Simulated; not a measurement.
# TaHO (triplet): correlated methods under varied settings at a displaced geometry (v1)

Aim: run TaHO (triplet) at one geometry under a spread of methods and options, and see what each costs and gives.

Method: the settings change from run to run; program: unnamed code, Gaussian basis.

19 further runs of the same task are left out: 1 for a known fault of the program, 8 that didn't finish, 10 set aside as unsound or not needed.

## (1) The geometry

The geometry is a PBE0/def2-TZVP stationary point (not a proven minimum) with its atoms shifted at random (size 0.040 Å). No spin-orbit coupling is included. Elements past krypton take def2 core potentials.

3 atoms, charge 0, spin multiplicity 3.

Atoms are counted from 1 here; the program's logs count them from 0.

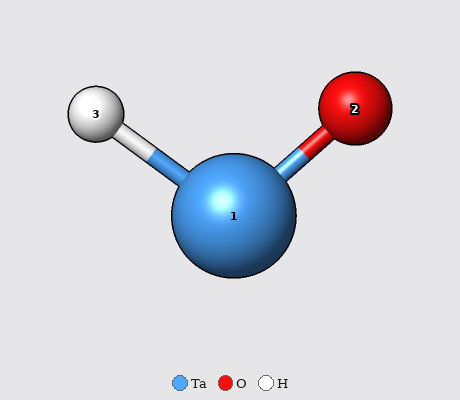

The geometry (tantalum blue, oxygen red, hydrogen white); atoms are numbered from 1 in the order of the file.

## (2) MP2 on ROHF/def2-SVP

The input, in.yaml:

```yaml
crystal:
  periodic: [false, false, false]
  atoms:
    - {symbol: Ta, position_ang: [-0.000173, -0.015111, 0.135382]}
    - {symbol: O, position_ang: [-0.001006, 0.061985, -1.568637]}
    - {symbol: H, position_ang: [0.046958, 1.728895, 0.595454]}
basis:
  gaussian: {orbitals: def2-SVP}
magnetization: {spin_polarized: false, initial_magnetization: 2}
correlation: {method: mp2, electrons: all}
output: {forces: true}
```

Started as:

```console
dft run in.yaml --threads 1 --pin off --events-out ev --progress --plain --max-ram 2393MiB
```

Standard output:

```text
Functional definition: HF
  name "HF"
  cite "Fock, Z. Phys. 61, 126 (1930) doi:10.1007/BF01340294"
  parent pbe
  exchange = exact_x
  correlation = 0
496 factors; integrals over basis functions are off by at most 1.1e-3 eV
mean field evaluation 1: about -3577.4427 eV, gradient 5.2e1 eV
mean field evaluation 2: about -3577.5332 eV, gradient 5.2e1 eV
mean field evaluation 4: about -3584.1484 eV, gradient 2.8e0 eV
mean field evaluation 8: about -3584.2694 eV, gradient 5.8e-1 eV
mean field evaluation 16: about -3584.2866 eV, gradient 1.8e-4 eV
mean field evaluation 32: about -3583.8274 eV, gradient 6.0e-1 eV
mean field evaluation 64: about -3583.7889 eV, gradient 3.3e-3 eV
mean field evaluation 96: about -3579.9354 eV, gradient 3.0e0 eV
mean field evaluation 128: about -3584.2478 eV, gradient 1.5e0 eV
mean field -3584.28662925 eV, -131.7201041080 hartree, gradient 6.1e-6 eV, S^2 2.000000; 9 other end points of the search recorded, 0 dependent functions left out
mean field evaluation 160: about -3584.4123 eV, gradient 3.7e-1 eV
mean field evaluation 192: about -3583.8945 eV, gradient 2.8e-4 eV
mean field evaluation 224: about -3580.2631 eV, gradient 2.2e0 eV
reference -3584.28662925 eV, -131.7201041080 hartree; 12, 10 occupied and 39, 41 virtual orbitals, 496 factors
second order -12.32522465 eV of doubles, -0.06357944 eV of singles
the calculation of the forces begins
Total energy: -3596.67543334 eV, -132.1753842610 hartree
Atom 0 at    -0.000173    -0.015111     0.135382 Å, force     0.013001     0.443898     0.711177 eV/Å
Atom 1 at    -0.001006     0.061985    -1.568637 Å, force     0.000521     0.054634    -0.550623 eV/Å
Atom 2 at     0.046958     1.728895     0.595454 Å, force    -0.013522    -0.498532    -0.160554 eV/Å
Dipole moment:    -0.012975    -0.527234     0.613777 e Å
```

Run time: 7.5 s. Hardware: 1 thread of AMD EPYC, shared host.

## (3) CCSD on UHF/def2-SVP

in.yaml: that of step 2 with these lines changed.

```diff
@@ -8,4 +8,3 @@
   gaussian: {orbitals: def2-SVP}
-magnetization: {spin_polarized: false, initial_magnetization: 2}
-correlation: {method: mp2, electrons: all}
-output: {forces: true}
+magnetization: {spin_polarized: true, initial_magnetization: 2}
+correlation: {method: ccsd, electrons: all, diis_vectors: 12}
```

Same command.

Standard output (excerpt; [...] marks lines left out):

```text
Functional definition: HF
  name "HF"
  cite "Fock, Z. Phys. 61, 126 (1930) doi:10.1007/BF01340294"
  parent pbe
[...]
496 factors; integrals over basis functions are off by at most 1.1e-3 eV
[...]
mean field -3584.41727387 eV, -131.7249052094 hartree, gradient 2.0e-6 eV, S^2 2.047206; 16 other end points of the search recorded, 0 dependent functions left out
determinant -3584.41727387 eV, -131.7249052094 hartree, with singles and doubles -3596.27431422 eV, -132.1606434052 hartree
determinant -3583.89449591 eV, -131.7056934738 hartree, with singles and doubles -3595.60509294 eV, -132.1360499769 hartree
determinant -3582.97229187 eV, -131.6718031002 hartree, with singles and doubles -3594.66042555 eV, -132.1013340904 hartree
determinant -3582.85878596 eV, -131.6676318351 hartree, with singles and doubles -3594.69543217 eV, -132.1026205603 hartree
determinant -3582.35463768 eV, -131.6491047275 hartree, with singles and doubles -3594.02981159 eV, -132.0781594552 hartree
determinant -3581.94301894 eV, -131.6339780180 hartree, with singles and doubles -3593.68864676 eV, -132.0656218788 hartree
determinant -3581.52984922 eV, -131.6187943109 hartree, with singles and doubles -3593.13418488 eV, -132.0452457806 hartree
determinant -3581.00643568 eV, -131.5995592179 hartree, with singles and doubles -3590.98814849 eV, -131.9663803978 hartree
reference -3584.41727387 eV, -131.7249052094 hartree; 12, 10 occupied and 39, 41 virtual orbitals, 496 factors
second order -12.21403983 eV of doubles, -0.00000000 eV of singles
cycle   1  -11.86123096 eV  change   -4.2e-3 eV  update   4.9e-3
[...]
cycle  11  -11.86387481 eV  change   -1.2e-5 eV  update   2.2e-5
Total energy: -3596.28114868 eV, -132.1608945670 hartree
```

Run time: 33 s. Hardware: 1 thread of AMD EPYC, shared host.

From the report: ⟨S²⟩ of the determinant 2.047 (pure triplet: 2.00); correlation -11.8639 eV; T1 0.030; largest double amplitude 0.07.

## (4) CCSD(T) on UHF/def2-SVP

in.yaml: that of step 3 with these lines changed.

```diff
@@ -9,2 +9,3 @@
 magnetization: {spin_polarized: true, initial_magnetization: 2}
-correlation: {method: ccsd, electrons: all, diis_vectors: 12}
+correlation: {method: ccsd_t, electrons: all}
+scf: {lower_state_search: full}
```

Same command.

Standard output (excerpt; [...] marks lines left out):

```text
Functional definition: HF
  name "HF"
  cite "Fock, Z. Phys. 61, 126 (1930) doi:10.1007/BF01340294"
  parent pbe
[...]
496 factors; integrals over basis functions are off by at most 1.1e-3 eV
[...]
mean field -3584.41727387 eV, -131.7249052094 hartree, gradient 2.0e-6 eV, S^2 2.047206; 21 other end points of the search recorded, 0 dependent functions left out
determinant -3584.41727387 eV, -131.7249052094 hartree, with singles and doubles -3596.27431422 eV, -132.1606434052 hartree
determinant -3583.89449591 eV, -131.7056934738 hartree, with singles and doubles -3595.60509294 eV, -132.1360499769 hartree
determinant -3582.97229187 eV, -131.6718031002 hartree, with singles and doubles -3594.66042555 eV, -132.1013340904 hartree
determinant -3582.85878596 eV, -131.6676318351 hartree, with singles and doubles -3594.69543217 eV, -132.1026205603 hartree
determinant -3582.35463768 eV, -131.6491047275 hartree, with singles and doubles -3594.02981159 eV, -132.0781594552 hartree
determinant -3581.94301894 eV, -131.6339780180 hartree, with singles and doubles -3593.68864676 eV, -132.0656218788 hartree
determinant -3581.52984922 eV, -131.6187943109 hartree, with singles and doubles -3593.13418488 eV, -132.0452457806 hartree
determinant -3581.00643568 eV, -131.5995592179 hartree, with singles and doubles -3590.98814849 eV, -131.9663803978 hartree
reference -3584.41727387 eV, -131.7249052094 hartree; 12, 10 occupied and 39, 41 virtual orbitals, 496 factors
second order -12.21403983 eV of doubles, -0.00000000 eV of singles
cycle   1  -11.86123096 eV  change   -4.2e-3 eV  update   4.9e-3
[...]
cycle  11  -11.86388556 eV  change   -5.9e-6 eV  update   2.4e-5
perturbative correction -0.57986969 eV, -0.0213098182 hartree
Total energy: -3596.86102912 eV, -132.1822047803 hartree
```

Wall time 38 s (1 thread of AMD EPYC, shared host).

From the report: ⟨S²⟩ of the determinant 2.047 (pure triplet: 2.00); correlation -12.4438 eV; T1 0.030; largest double amplitude 0.07.

## (5) CCSD on UHF/def2-SVP

in.yaml: that of step 4 with these lines changed.

```diff
@@ -7,5 +7,5 @@
 basis:
-  gaussian: {orbitals: def2-SVP}
+  gaussian: {orbitals: def2-SVP, point_charges: [{charge: 1.00, position_ang: [3.762, -0.926, -0.316]}]}
 magnetization: {spin_polarized: true, initial_magnetization: 2}
-correlation: {method: ccsd_t, electrons: all}
-scf: {lower_state_search: full}
+correlation: {method: ccsd, electrons: outside_noble_gas}
+output: {forces: true}
```

Launched as before.

Standard output (excerpt; [...] marks lines left out):

```text
Functional definition: HF
  name "HF"
  cite "Fock, Z. Phys. 61, 126 (1930) doi:10.1007/BF01340294"
  parent pbe
[...]
496 factors; integrals over basis functions are off by at most 1.1e-3 eV
[...]
mean field -3584.69804283 eV, -131.7352232782 hartree, gradient 3.0e-6 eV, S^2 2.061349; 9 other end points of the search recorded, 0 dependent functions left out
determinant -3584.69804283 eV, -131.7352232782 hartree, with singles and doubles -3593.24257886 eV, -132.0492291858 hartree
determinant -3583.92287187 eV, -131.7067362709 hartree, with singles and doubles -3592.36577649 eV, -132.0170072932 hartree
determinant -3583.10882444 eV, -131.6768205796 hartree, with singles and doubles -3591.70895067 eV, -131.9928693894 hartree
determinant -3582.15757918 eV, -131.6418629613 hartree, with singles and doubles -3590.63473743 eV, -131.9533927811 hartree
determinant -3581.33643739 eV, -131.6116865569 hartree, with singles and doubles -3588.39079093 eV, -131.8709292681 hartree
5 core orbitals not correlated: weight in the atoms' cores, before any rotation towards them, 0.959 or more for the frozen orbitals, at most 0.035 for the correlated occupied ones
reference -3584.69804283 eV, -131.7352232782 hartree; 7, 5 occupied and 39, 41 virtual orbitals, 496 factors
second order -8.77714547 eV of doubles, -0.00000000 eV of singles
cycle   1  -8.54894765 eV  change   -4.4e-3 eV  update   4.6e-3
[...]
cycle  21  -8.55203661 eV  change    2.3e-7 eV  update   3.9e-7
[...]
Total energy: -3593.25007943 eV, -132.0495048267 hartree
Atom 0 at    -0.000173    -0.015111     0.135382 Å, force     0.160638     0.378851     0.144399 eV/Å
Atom 1 at    -0.001006     0.061985    -1.568637 Å, force     0.208262    -0.084426    -0.023938 eV/Å
Atom 2 at     0.046958     1.728895     0.595454 Å, force     0.046595    -0.426212    -0.082712 eV/Å
Dipole moment:    -0.841323    -0.348373     0.800455 e Å
```

Run time: 27 s. Hardware: 1 thread of AMD EPYC, shared host.

From the report: ⟨S²⟩ of the determinant 2.061 (pure triplet: 2.00); correlation -8.5520 eV; T1 0.040; largest double amplitude 0.06.

## (6) All runs side by side

```tsv
level	correlated	functions	energy (eV)	time
MP2 on ROHF/def2-SVP	all	51	-3596.6754	7.5 s
CCSD on UHF/def2-SVP	all	51	-3596.2811	33 s
CCSD(T) on UHF/def2-SVP	all	51	-3596.8610	38 s
CCSD on UHF/def2-SVP (beside a point charge)	outside noble gas	51	-3593.2501	27 s
```

## (7) Outcome

```
quantity                          value
    runs                              4
quickest    MP2 on ROHF/def2-SVP, 7.5 s
 slowest  CCSD(T) on UHF/def2-SVP, 38 s
```

**Reading.** Total energies in different bases, with other cores or another treatment of relativity can't be set against each other. CCSD(T) on UHF/def2-SVP took 5 times as long as MP2 on ROHF/def2-SVP; the jobs differ in more than the method.
